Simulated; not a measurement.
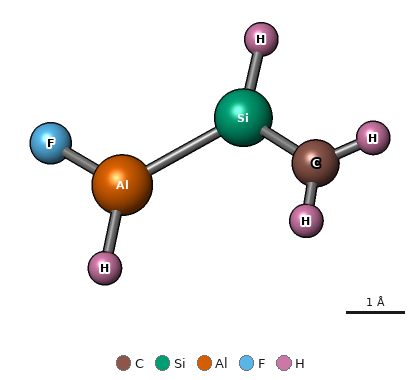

**Figure 1.** The starting structure (ball-and-stick view, seen at an oblique angle). Sticks mark near contacts.

# Run report: CH₄AlFSi, geometry relaxation

- system: CH₄AlFSi
- method: RKS PBE0-D4/def2-TZVP

Figures and captions count atoms from 1; the log counts them from 0 in places.

**What the program printed**
```
Functional definition: PBE0
  name "PBE0"
  cite "Adamo & Barone, J. Chem. Phys. 110, 6158 (1999) doi:10.1063/1.478522"
  cite "Perdew, Burke & Ernzerhof, Phys. Rev. Lett. 77, 3865 (1996) doi:10.1103/PhysRevLett.77.3865"
  parent pbe
  parameter a = 0.25
  parameter kappa = 0.804
  parameter beta = 0.06672455060314922
  exchange = (1 - a)*pbe_x(kappa = kappa, mu = beta*pi^2/3) + a*exact_x
  correlation = pbe_c(beta = beta)
1059 factors; their error is unknown
mean field evaluation 1: about -18274.7923 eV, gradient 6.9e1 eV
mean field evaluation 2: about -18248.1367 eV, gradient 1.1e2 eV
mean field evaluation 4: about -18285.4865 eV, gradient 7.1e0 eV
mean field evaluation 8: about -18285.6468 eV, gradient 2.5e-1 eV
mean field evaluation 16: about -18285.6995 eV, gradient 1.6e-4 eV
mean field -18285.69948524 eV, -671.9870615904 hartree, gradient 4.3e-5 eV, S^2 0.000000; 0 other end points of the search recorded, 0 dependent functions left out
the calculation of the forces begins
reference -18285.69951937 eV, -671.9870628445 hartree; 23, 23 occupied and 137, 137 virtual orbitals, 1059 factors
relax step   1: F+E_penalty+E_count = -18285.83280938 eV  Δ(F+E_penalty+E_count) = +0.000e0 eV  max|allowed force component| = 7.538e-1 eV/Å  Δτ_max = 0.0000 Å  (27 SCF iters, accepted)
these checks for a lower state are left out or cut short: starts, cluster_reference, orbital_swaps, neighbouring_geometries, increment
1059 factors; their error is unknown
mean field -18285.72959067 eV, -671.9881679445 hartree, gradient 1.6e-5 eV, S^2 0.000000; 0 other end points of the search recorded, 0 dependent functions left out
the calculation of the forces begins
reference -18285.72962479 eV, -671.9881691984 hartree; 23, 23 occupied and 137, 137 virtual orbitals, 1059 factors
relax step   2: F+E_penalty+E_count = -18285.86375539 eV  Δ(F+E_penalty+E_count) = -3.095e-2 eV  max|allowed force component| = 4.636e-1 eV/Å  Δτ_max = 0.0482 Å  (32 SCF iters, accepted)
these checks for a lower state are left out or cut short: starts, cluster_reference, orbital_swaps, neighbouring_geometries, increment
1059 factors; their error is unknown
mean field evaluation 32: about -18285.7371 eV, gradient 1.6e-5 eV
mean field -18285.73711235 eV, -671.9884443611 hartree, gradient 1.6e-5 eV, S^2 0.000000; 0 other end points of the search recorded, 0 dependent functions left out
the calculation of the forces begins
reference -18285.73714646 eV, -671.9884456145 hartree; 23, 23 occupied and 137, 137 virtual orbitals, 1059 factors
relax step   3: F+E_penalty+E_count = -18285.87128497 eV  Δ(F+E_penalty+E_count) = -7.530e-3 eV  max|allowed force component| = 1.220e-1 eV/Å  Δτ_max = 0.0275 Å  (31 SCF iters, accepted)
these checks for a lower state are left out or cut short: starts, cluster_reference, orbital_swaps, neighbouring_geometries, increment
1059 factors; their error is unknown
mean field -18285.73813141 eV, -671.9884818107 hartree, gradient 1.4e-5 eV, S^2 0.000000; 0 other end points of the search recorded, 0 dependent functions left out
the calculation of the forces begins
reference -18285.73816555 eV, -671.9884830656 hartree; 23, 23 occupied and 137, 137 virtual orbitals, 1059 factors
relax step   4: F+E_penalty+E_count = -18285.87238926 eV  Δ(F+E_penalty+E_count) = -1.104e-3 eV  max|allowed force component| = 1.921e-2 eV/Å  Δτ_max = 0.0151 Å  (32 SCF iters, accepted)
these checks for a lower state are left out or cut short: starts, cluster_reference, orbital_swaps, neighbouring_geometries, increment
1059 factors; their error is unknown
mean field -18285.73814949 eV, -671.9884824752 hartree, gradient 1.2e-5 eV, S^2 0.000000; 0 other end points of the search recorded, 0 dependent functions left out
the calculation of the forces begins
reference -18285.73818364 eV, -671.9884837302 hartree; 23, 23 occupied and 137, 137 virtual orbitals, 1059 factors
relax step   5: F+E_penalty+E_count = -18285.87243030 eV  Δ(F+E_penalty+E_count) = -4.104e-5 eV  max|allowed force component| = 2.064e-2 eV/Å  Δτ_max = 0.0046 Å  (24 SCF iters, accepted)
these checks for a lower state are left out or cut short: starts, cluster_reference, orbital_swaps, neighbouring_geometries, increment
1059 factors; their error is unknown
mean field -18285.73803125 eV, -671.9884781300 hartree, gradient 1.4e-5 eV, S^2 0.000000; 0 other end points of the search recorded, 0 dependent functions left out
the calculation of the forces begins
reference -18285.73806540 eV, -671.9884793852 hartree; 23, 23 occupied and 137, 137 virtual orbitals, 1059 factors
relax step   6: F+E_penalty+E_count = -18285.87229374 eV  Δ(F+E_penalty+E_count) = +1.366e-4 eV  max|allowed force component| = 2.820e-2 eV/Å  Δτ_max = 0.0193 Å  (32 SCF iters, rejected (line search))
these checks for a lower state are left out or cut short: starts, cluster_reference, orbital_swaps, neighbouring_geometries, increment
1059 factors; their error is unknown
mean field -18285.73823017 eV, -671.9884854402 hartree, gradient 1.4e-5 eV, S^2 0.000000; 0 other end points of the search recorded, 0 dependent functions left out
the calculation of the forces begins
reference -18285.73826432 eV, -671.9884866953 hartree; 23, 23 occupied and 137, 137 virtual orbitals, 1059 factors
relax step   7: F+E_penalty+E_count = -18285.87251523 eV  Δ(F+E_penalty+E_count) = -8.493e-5 eV  max|allowed force component| = 6.537e-3 eV/Å  Δτ_max = 0.0051 Å  (33 SCF iters, accepted)
these checks for a lower state are left out or cut short: starts, cluster_reference, orbital_swaps, neighbouring_geometries, increment
1059 factors; their error is unknown
mean field evaluation 64: about -18285.7382 eV, gradient 8.9e-6 eV
mean field -18285.73824702 eV, -671.9884860595 hartree, gradient 8.9e-6 eV, S^2 0.000000; 0 other end points of the search recorded, 0 dependent functions left out
the calculation of the forces begins
reference -18285.73828117 eV, -671.9884873145 hartree; 23, 23 occupied and 137, 137 virtual orbitals, 1059 factors
relax step   8: F+E_penalty+E_count = -18285.87252318 eV  Δ(F+E_penalty+E_count) = -7.948e-6 eV  max|allowed force component| = 3.285e-3 eV/Å  Δτ_max = 0.0021 Å  (23 SCF iters, accepted)
```

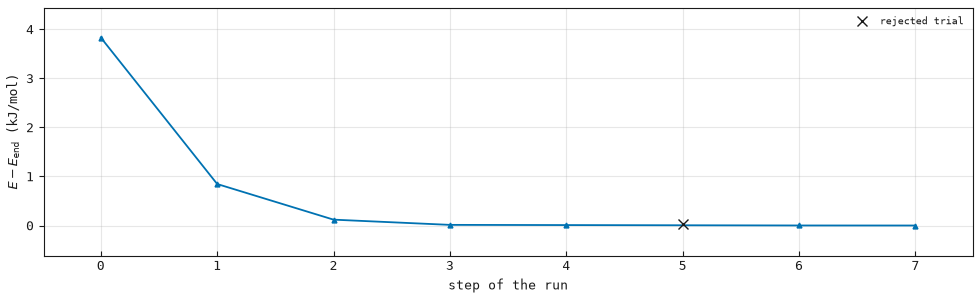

**Figure 2.** Progress of the relaxation, step by step (the first geometry is step 0 here and step 1 in the log).

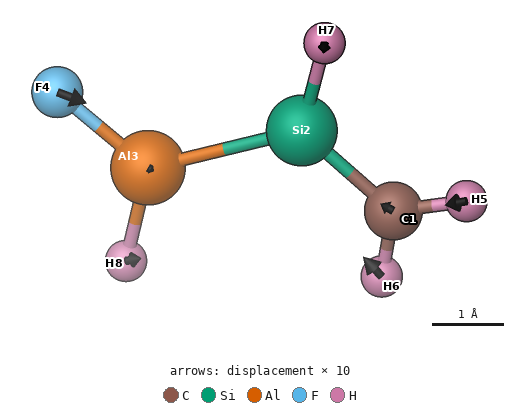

**Figure 3.** The starting structure with the displacements as black arrows, magnified 10 times (ball-and-stick view, seen at a tilt). The two geometries are laid on each other by the best rigid fit. Over 7 geometry steps the energy falls by 3.83 kJ/mol. The largest force component goes from 0.75 to 0.0033 eV/Å. The line search rejected the trial step at point 5 (counted from 0) and went back. The largest move after the best rigid fit is that of F4, 0.045 Å. By element the largest moves are F 0.045 Å, H 0.039 Å, C 0.021 Å, Al 0.010 Å, Si 0.005 Å. Among the contacts that change: Al3–F4 1.683 → 1.651 Å, C1–Si2 1.742 → 1.718 Å, Si2–H7 1.504 → 1.486 Å, C1–H5 1.103 → 1.085 Å. (Atoms are counted from 1 in the order of the input.)

```
1059 factors; their error is unknown
mean field -18285.73824702 eV, -671.9884860595 hartree, gradient 9.7e-6 eV, S^2 0.000000; 1 other end points of the search recorded, 0 dependent functions left out
the calculation of the forces begins
reference -18285.73828117 eV, -671.9884873145 hartree; 23, 23 occupied and 137, 137 virtual orbitals, 1059 factors
Total energy: -18285.87255733 eV, -671.9934218724 hartree
Atom 0 at    -0.127126     1.728975    -0.145396 Å, force     0.000339     0.003285    -0.000950 eV/Å
Atom 1 at    -0.182436     0.278918     0.773866 Å, force    -0.000108    -0.000125    -0.000096 eV/Å
Atom 2 at     0.243641    -1.778037    -0.404543 Å, force    -0.000127     0.000111    -0.000053 eV/Å
Atom 3 at     0.196703    -3.195093     0.441648 Å, force     0.000236     0.000108    -0.000093 eV/Å
Atom 4 at    -0.300855     2.718045     0.266023 Å, force    -0.000512    -0.000436     0.002471 eV/Å
Atom 5 at     0.090999     1.712582    -1.208533 Å, force     0.000270    -0.002993    -0.000622 eV/Å
Atom 6 at    -0.487348     0.382973     2.224203 Å, force    -0.000001     0.000247    -0.000773 eV/Å
Atom 7 at     0.566425    -1.848361    -1.947269 Å, force    -0.000098    -0.000197     0.000116 eV/Å
Dipole moment:    -0.003429     0.192345    -0.065683 e Å
```

**Trajectory as extended XYZ (Å, eV, eV/Å), 8 frames, from step=1 to step=8**
```
8
Properties=species:S:1:pos:R:3:forces:R:3 step=1 energy=-18285.83281
C    -0.1273    1.7494   -0.1515   -0.0002  -0.1140   0.0514
Si   -0.1823    0.2736    0.7726   -0.0403   0.6223  -0.0793
Al    0.2436   -1.7876   -0.4015    0.0283  -0.7220   0.1818
F     0.2012   -3.2392    0.4501    0.0134   0.7538  -0.3999
H    -0.3062    2.7481    0.2814    0.0986  -0.5399  -0.2417
H     0.0940    1.7441   -1.2321   -0.1199  -0.0016   0.5867
H    -0.4918    0.3815    2.2401    0.0658  -0.0227  -0.3123
H     0.5688   -1.8700   -1.9590   -0.0457   0.0240   0.2133
8
Properties=species:S:1:pos:R:3:forces:R:3 step=2 energy=-18285.86375
C    -0.1265    1.7310   -0.1471   -0.0126  -0.1089   0.1110
Si   -0.1832    0.2721    0.7770    0.0027   0.2939  -0.1464
Al    0.2457   -1.7711   -0.4183   -0.0209  -0.4636   0.3032
F     0.1951   -3.1922    0.4592    0.0226   0.4238  -0.2970
H    -0.3016    2.7206    0.2746    0.0271  -0.1332  -0.0784
H     0.0919    1.7194   -1.2146   -0.0304  -0.0015   0.1542
H    -0.4900    0.3816    2.2305    0.0183  -0.0210  -0.0763
H     0.5687   -1.8615   -1.9613   -0.0068   0.0106   0.0297
8
Properties=species:S:1:pos:R:3:forces:R:3 step=3 energy=-18285.87129
C    -0.1266    1.7335   -0.1470   -0.0010  -0.0683   0.0343
Si   -0.1823    0.2811    0.7669    0.0016  -0.0140   0.0073
Al    0.2411   -1.7801   -0.3986    0.0073  -0.1220   0.0504
F     0.2021   -3.2069    0.4393   -0.0052   0.1136  -0.0359
H    -0.3029    2.7169    0.2700   -0.0107   0.0825   0.0335
H     0.0937    1.7227   -1.2070    0.0147  -0.0006  -0.0924
H    -0.4863    0.3821    2.2141   -0.0169   0.0109   0.0607
H     0.5612   -1.8492   -1.9378    0.0102  -0.0022  -0.0578
8
Properties=species:S:1:pos:R:3:forces:R:3 step=4 energy=-18285.87239
C    -0.1268    1.7297   -0.1458   -0.0054  -0.0026   0.0131
Si   -0.1812    0.2796    0.7727    0.0008  -0.0132  -0.0125
Al    0.2474   -1.7776   -0.4045   -0.0192  -0.0170   0.0111
F     0.1934   -3.1949    0.4417    0.0057   0.0108  -0.0027
H    -0.2976    2.7168    0.2705   -0.0078   0.0157  -0.0038
H     0.0844    1.7153   -1.2099    0.0136   0.0012  -0.0112
H    -0.4881    0.3837    2.2219    0.0055   0.0008   0.0138
H     0.5686   -1.8525   -1.9467    0.0069   0.0042  -0.0077
8
Properties=species:S:1:pos:R:3:forces:R:3 step=5 energy=-18285.87243
C    -0.1276    1.7297   -0.1448   -0.0016  -0.0077   0.0097
Si   -0.1807    0.2796    0.7740   -0.0015  -0.0064  -0.0034
Al    0.2471   -1.7765   -0.4052   -0.0174  -0.0160   0.0151
F     0.1920   -3.1937    0.4411    0.0054   0.0097  -0.0039
H    -0.2989    2.7188    0.2666   -0.0079   0.0115   0.0039
H     0.0856    1.7111   -1.2083    0.0119   0.0045  -0.0206
H    -0.4870    0.3821    2.2236    0.0046   0.0003   0.0088
H     0.5695   -1.8510   -1.9470    0.0064   0.0040  -0.0095
8
Properties=species:S:1:pos:R:3:forces:R:3 step=6 energy=-18285.87229 accepted=F
C    -0.1259    1.7293   -0.1456    0.0034   0.0129  -0.0005
Si   -0.1882    0.2784    0.7721    0.0043  -0.0035  -0.0134
Al    0.2367   -1.7789   -0.4077    0.0282   0.0063   0.0079
F     0.2104   -3.1915    0.4468   -0.0094  -0.0056  -0.0039
H    -0.3004    2.7170    0.2701    0.0099  -0.0078  -0.0121
H     0.1001    1.7162   -1.2077   -0.0170  -0.0018   0.0215
H    -0.4917    0.3831    2.2228   -0.0076  -0.0021  -0.0064
H     0.5590   -1.8536   -1.9509   -0.0118   0.0017   0.0070
8
Properties=species:S:1:pos:R:3:forces:R:3 step=7 energy=-18285.87251
C    -0.1270    1.7285   -0.1455   -0.0029  -0.0039   0.0053
Si   -0.1813    0.2786    0.7742   -0.0031   0.0065   0.0031
Al    0.2436   -1.7783   -0.4044    0.0009   0.0030   0.0009
F     0.1955   -3.1958    0.4409    0.0001  -0.0009  -0.0008
H    -0.3015    2.7174    0.2661    0.0011  -0.0009  -0.0012
H     0.0903    1.7112   -1.2086    0.0026   0.0020  -0.0058
H    -0.4871    0.3849    2.2243    0.0016  -0.0035  -0.0013
H     0.5673   -1.8464   -1.9470   -0.0004  -0.0022  -0.0001
8
Properties=species:S:1:pos:R:3:forces:R:3 step=8 energy=-18285.87252
C    -0.1271    1.7290   -0.1454    0.0003   0.0033  -0.0009
Si   -0.1824    0.2789    0.7739   -0.0001  -0.0001  -0.0001
Al    0.2436   -1.7780   -0.4045   -0.0001   0.0001  -0.0001
F     0.1967   -3.1951    0.4416    0.0002   0.0001  -0.0001
H    -0.3009    2.7180    0.2660   -0.0005  -0.0004   0.0025
H     0.0910    1.7126   -1.2085    0.0003  -0.0030  -0.0006
H    -0.4873    0.3830    2.2242    0.0000   0.0002  -0.0008
H     0.5664   -1.8484   -1.9473   -0.0001  -0.0002   0.0001
```

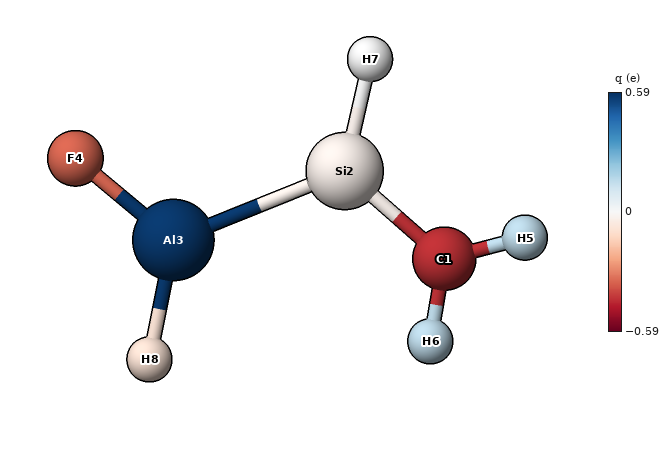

**Figure 4.** Mulliken charges, as the colour of each atom (ball-and-stick view, seen on its broad side; atoms are numbered from 1 in the order of the input). By element: C −0.42, Si −0.03, Al +0.57, F −0.34 and H −0.08 to +0.15 e.

The run was set up as follows.

**The input**
```yaml
crystal:
  periodic: [false, false, false]
  atoms:
    - {symbol: C, position_ang: [-0.127285, 1.749408, -0.151488]}
    - {symbol: Si, position_ang: [-0.182287, 0.273640, 0.772557]}
    - {symbol: Al, position_ang: [0.243626, -1.787580, -0.401463]}
    - {symbol: F, position_ang: [0.201203, -3.239168, 0.450073]}
    - {symbol: H, position_ang: [-0.306242, 2.748087, 0.281374]}
    - {symbol: H, position_ang: [0.094005, 1.744070, -1.232087]}
    - {symbol: H, position_ang: [-0.491774, 0.381504, 2.240063]}
    - {symbol: H, position_ang: [0.568755, -1.869960, -1.959030]}
basis:
  gaussian: {orbitals: def2-TZVP}
hamiltonian: {xc: pbe0, dispersion: d4}
relax: {f_tol: 0.005, max_steps: 200}
```

Launch command:
```bash
dft run in.yaml --threads 2 --pin off --events-out ev --progress --plain --max-ram 4352MiB
```

**Key numbers**

```tsv
quantity	value
outcome	converged
total energy	−18285.8726 eV
mean-field energy	−18285.7383 eV
dispersion energy	−0.1343 eV
SCF solution under orbital rotations	stable
largest force (length of the vector) at the end	0.003 eV/Å
dipole moment	0.98 D
hardware	2 threads of AMD EPYC, 23 GiB of memory available, shared host
wall time	23 s (CPU time 44 s)
peak memory	0.34 GiB
```
